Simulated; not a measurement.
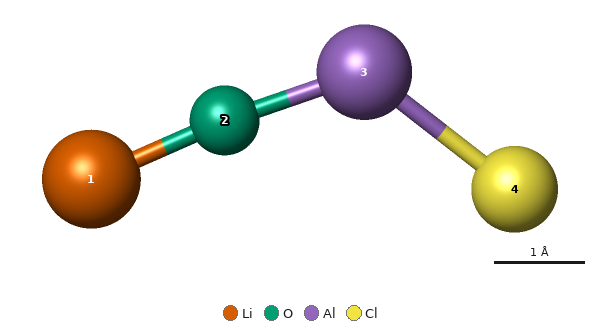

*The structure (ball-and-stick view, seen at a tilt; atoms are numbered from 1 in the order of the input). Sticks mark near contacts.*

Bond lengths as drawn: Al–Cl 2.15 Å, Al–O 1.65 Å and Li–O 1.63 Å.

Run report: AlLiClO, single-point calculation

- system: AlLiClO, multiplicity 2
- method: UKS PBE-D4/def2-TZVPP

The geometry is a minimum found at another level. The geometry comes from this level: PBE0-D4/def2-TZVP.

### Input file
```yaml
crystal:
  periodic: [false, false, false]
  atoms:
    - {symbol: Li, position_ang: [-0.361042, -1.195609, 2.003256]}
    - {symbol: O, position_ang: [0.151047, -0.191421, 0.825618]}
    - {symbol: Al, position_ang: [0.578044, 0.767030, -0.453519]}
    - {symbol: Cl, position_ang: [-0.368050, 0.619990, -2.375365]}
basis:
  gaussian: {orbitals: def2-TZVPP}
magnetization: {spin_polarized: true, initial_magnetization: 1}
hamiltonian: {xc: pbe, dispersion: d4}
```

Run as:
```bash
dft run in.yaml --threads 2 --pin off --events-out ev --progress --plain --max-ram 4352MiB
```

### The program's output
```
Functional definition: PBE
  name "PBE"
  cite "Perdew, Burke & Ernzerhof, Phys. Rev. Lett. 77, 3865 (1996) doi:10.1103/PhysRevLett.77.3865"
  parent pbe
  parameter kappa = 0.804
  parameter beta = 0.06672455060314922
  exchange = pbe_x(kappa = kappa, mu = beta*pi^2/3)
  correlation = pbe_c(beta = beta)
859 factors; their error is unknown
mean field evaluation 1: about -21351.0419 eV, gradient 6.2e1 eV
mean field evaluation 2: about -21159.1732 eV, gradient 1.3e2 eV
mean field evaluation 4: about -21361.0156 eV, gradient 2.9e1 eV
mean field evaluation 8: about -21364.7366 eV, gradient 6.8e-1 eV
mean field evaluation 16: about -21364.7268 eV, gradient 5.2e-5 eV
mean field -21364.72678618 eV, -785.1392278602 hartree, gradient 5.2e-5 eV, S^2 0.752077; 0 other end points of the search recorded, 0 dependent functions left out
reference -21364.72683775 eV, -785.1392297553 hartree; 21, 20 occupied and 113, 114 virtual orbitals, 859 factors
Total energy: -21364.81725073 eV, -785.1425523711 hartree
```

### Key numbers

- outcome: converged
- total energy: −21364.8173 eV
- mean-field energy: −21364.7268 eV
- dispersion energy: −0.0904 eV
- ⟨S²⟩: 0.752
- SCF solution under orbital rotations: stable
- hardware: 2 threads of Arm Neoverse V2, 23 GiB of memory available, shared host
- wall time: 2 s (CPU time 3.8 s)
- peak memory: 0.17 GiB
